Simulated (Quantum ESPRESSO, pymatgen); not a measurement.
# Which functional gets the lattice constants of C right?

C (space group Fd3̄m, No. 227); a = 3.567 Å, as measured (doi:10.1107/S1600576723002819). The cell and the atoms were relaxed at zero pressure with three functionals in Quantum ESPRESSO.

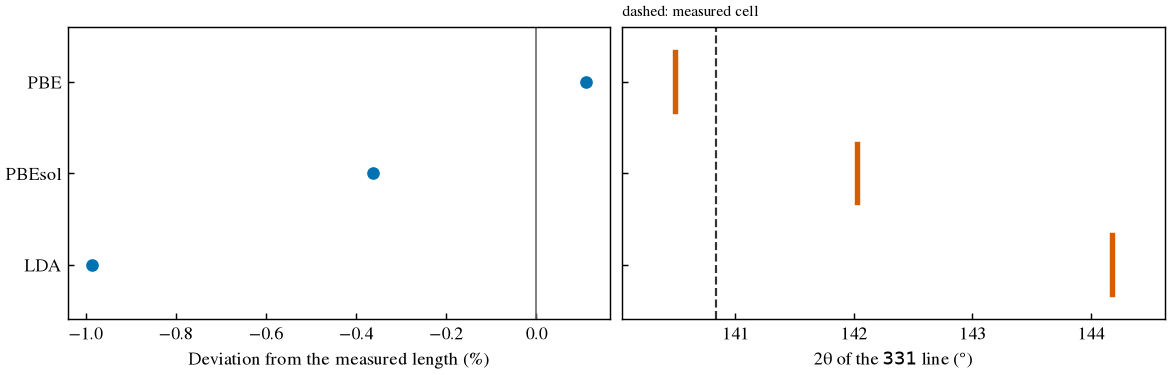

The volume deviates by −2.9 % with LDA, the smallest cell, to +0.3 % with PBE, the largest. LDA, PBEsol and PBE follow in their usual order: LDA binds most strongly, PBE least. In a powder pattern that matters: with Cu Kα radiation (1.5418 Å) the (331) line stands at 140.84° for the measured cell and between 140.49° and 144.18° for the computed ones, a smaller cell giving the larger angle. The computed cells leave out thermal expansion and zero-point motion, which usually make a real cell slightly larger; it was measured at 293 K.

| functional | a (Å) | volume (%) |
| --- | --- | --- |
| measured | 3.567 |  |
| LDA | 3.532 | −2.9 |
| PBEsol | 3.554 | −1.1 |
| PBE | 3.571 | +0.3 |

Wall times of the underlying runs (C), on shared hosts:

| program | run | level | atoms | k-mesh | cutoff | hardware | wall time |
| --- | --- | --- | --- | --- | --- | --- | --- |
| pymatgen | X-ray powder pattern | – | – | – | – | 4 threads of Arm Neoverse V2 | 1.7 s |
| Quantum ESPRESSO's pw.x | cell relaxation | PBE | 2 | 16×16×16 | 544.2 eV | 4 MPI ranks of Arm Neoverse V2 | 2.6 s |
| Quantum ESPRESSO's pw.x | cell relaxation | PBEsol | 2 | 16×16×16 | 544.2 eV | 4 MPI ranks of Arm Neoverse V2 | 3.3 s |
| Quantum ESPRESSO's pw.x | cell relaxation | LDA | 2 | 16×16×16 | 544.2 eV | 4 MPI ranks of Arm Neoverse V2 | 3.4 s |

[This study's Quantum ESPRESSO runs used version 7.5.]
